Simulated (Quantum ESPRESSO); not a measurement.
# SiC (Moissanite 3C): pressure against volume, fitted and tested on a withheld row

System: SiC (Moissanite 3C), 1 Si and 1 C in the cell, space group F-43m. From the study “SiC (Moissanite 3C): pressure coefficients of the zone-centre modes”.

Method: DFT LDA, scalar-relativistic, plane waves, PseudoDojo norm-conserving pseudopotentials (Quantum ESPRESSO 7.5). Settings shared by all rows: cutoff 90 Ry, 12×12×12 k-mesh, fixed occupations, SCF threshold 1.00e-12 Ry.

Each row is one run; the cell is scaled evenly and the fractional positions agree within 0.0002.

Computed values, one withheld (times on 4 MPI ranks of Arm Neoverse V1, shared host):

```
volume (Å³/atom)  pressure (GPa)   time
          9.3776               ?  7.4 s
          9.5059           16.01  9.1 s
          9.6425           12.01  6.3 s
          9.7888            8.01  7.4 s
          9.9462            4.01  7.5 s
          10.116            0.01    9 s
          10.302           -4.00  9.6 s
```

**Question.** What pressure should the row at volume = 9.3776 Å³/atom hold? Fit a suitable law to the other rows.

**Law.** The bulk modulus is B = −dP/d ln V, and it changes with volume, so the pressure is fitted as a parabola in u = ln(V/9.7888). In symbols, P = c0 + c1 u + c2 u², with pressure in GPa.

**Fit.** Least squares on 6 rows gives c0 = 8.0142, c1 = -258.827 and c2 = 465.162.

```
volume (Å³/atom)          u  computed     fit  computed − fit
          9.5059  -0.029326     16.01  16.005           0.005
          9.6425  -0.015058     12.01  12.017          -0.007
          9.7888          0      8.01   8.014          -0.004
          9.9462   0.015952      4.01   4.004           0.006
          10.116   0.032879      0.01   0.007           0.003
          10.302   0.051099     -4.00  -3.997          -0.003
```

At V = 9.7888, where u = 0, the slope gives B = −dP/d ln V = 259 GPa. The fit crosses zero pressure at u = 0.0329, V = 10.12 Å³/atom.

**Prediction.** At volume = 9.3776 Å³/atom, u = -0.042915, so the law predicts 19.978 GPa. The computed value is 20.01 GPa, 0.032 above the prediction (0.2 % of it). The row lies beyond the fitted rows, so this is an extrapolation. The miss is 6.2 times the rms residual of the fit, 0.005.

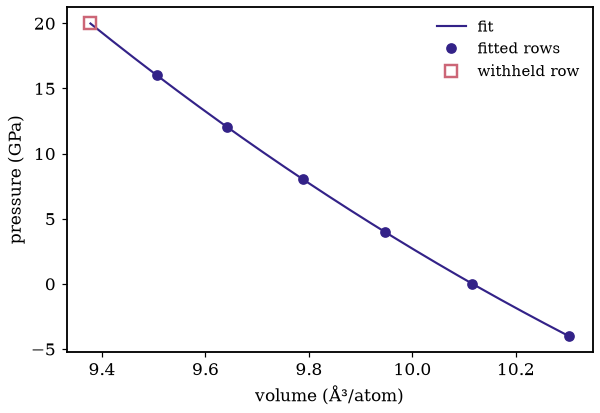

The rows, the fitted law and the withheld row.

[Host names and launcher messages were left out of these logs when they were recorded.]

[Logs are printed without paths, hosts, clocks, repeated set-up lines and the standing remarks that a program may print on its own settings, such as how far it seeks lower states.]

[Hosts, paths, dates, database ids (printed as entryN), source tags and the programs' standing remarks are cut or masked in the printed files.]
